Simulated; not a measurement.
# Direct or indirect: Cs2SnI6 (Fm-3m)

```cif
data_structure
_symmetry_space_group_name_H-M 'Fm-3m'
_symmetry_Int_Tables_number 225
_cell_length_a 11.6276
_cell_length_b 11.6276
_cell_length_c 11.6276
_cell_angle_alpha 90.000
_cell_angle_beta 90.000
_cell_angle_gamma 90.000
_cell_volume 1572.06
loop_
_atom_site_label
_atom_site_type_symbol
_atom_site_symmetry_multiplicity
_atom_site_Wyckoff_symbol
_atom_site_fract_x
_atom_site_fract_y
_atom_site_fract_z
_atom_site_occupancy
Cs1 Cs 8 c 0.25000 0.25000 0.75000 1
I1 I 24 e 0.00000 0.00000 0.75464 1
Sn1 Sn 4 a 0.00000 0.00000 0.00000 1
```

Method: PBE, independent particles, without spin-orbit coupling, line width 0.15 eV (Gaussian). The band structure gives a fundamental gap of 0.16 eV. The spectrum of vertical transitions near the edge:

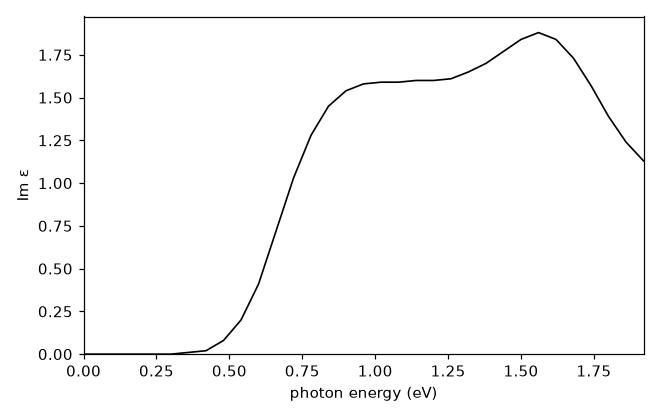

Problem. Is the gap direct or indirect, and about where do vertical transitions set in?

Solution. Direct: the band path has its least direct gap at the fundamental one, 0.16 eV, and the curves rise from there. Lines are broadened by 0.15 eV, which spreads the edge. Along the first axis the transitions at the gap are weak, so the curve there climbs slowly.

Wall times of the underlying runs (PBE, Cs2SnI6, 9 atoms, k-mesh 4×4×4, cutoff 420 eV), all on 4 threads of Arm Neoverse V1, shared host:

| run | dense mesh | wall time |
| --- | --- | --- |
| SCF and bands | – | 21 s |
| SCF and optical response | 4×4×4 | 2.3 min |

[Logs are printed without paths, hosts, clocks, repeated set-up lines and the standing remarks that a program may print on its own settings, such as how far it seeks lower states.]
